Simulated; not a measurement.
# MoTe₂ and WTe₂: how the bands change down the column

MoTe₂ and WTe₂ in single layers of one structure, both computed with PBE. They differ in one element alone, Mo and W, which stand in one column of the periodic table. Each panel has its zero at its own valence-band top.

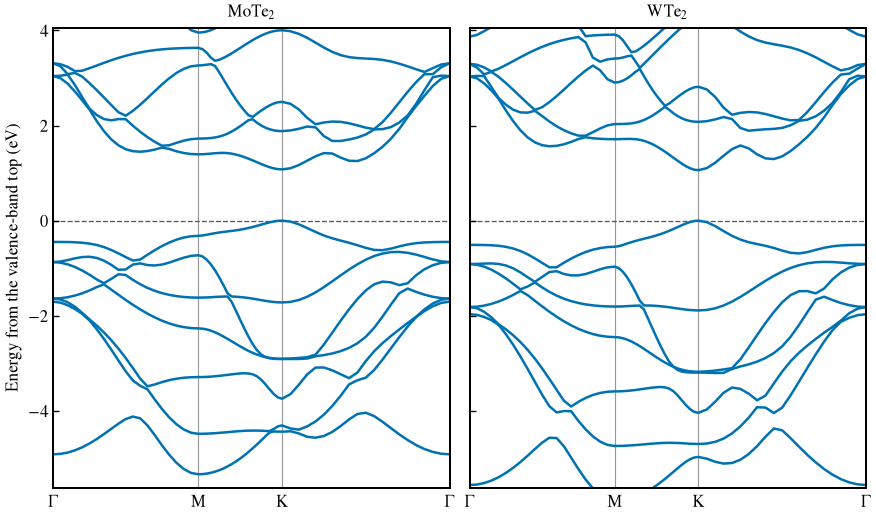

| compound | a (Å) | gap on the path (eV) | kind | valence top | conduction bottom |
| --- | --- | --- | --- | --- | --- |
| MoTe₂ | 3.56 | 1.08 | direct | K | K |
| WTe₂ | 3.56 | 1.06 | direct | K | K |

From MoTe₂ to WTe₂ the gap falls, from 1.08 to 1.06 eV. Both gaps are direct on this path. Spin–orbit coupling is left out, which matters most for the heaviest of them.

Measured cost of the runs behind these results (SCF and bands, PBE, 3 atoms, k-mesh 9×9×1, cutoff 420 eV), on shared hosts:

| formula | hardware | wall time |
| --- | --- | --- |
| Te2Mo | 4 threads of Intel Xeon Platinum 8375C at 2.90GHz (Ice Lake) | 3.8 s |
| Te2W | 4 threads of Intel Xeon Platinum 8488C (Sapphire Rapids) | 4.1 s |
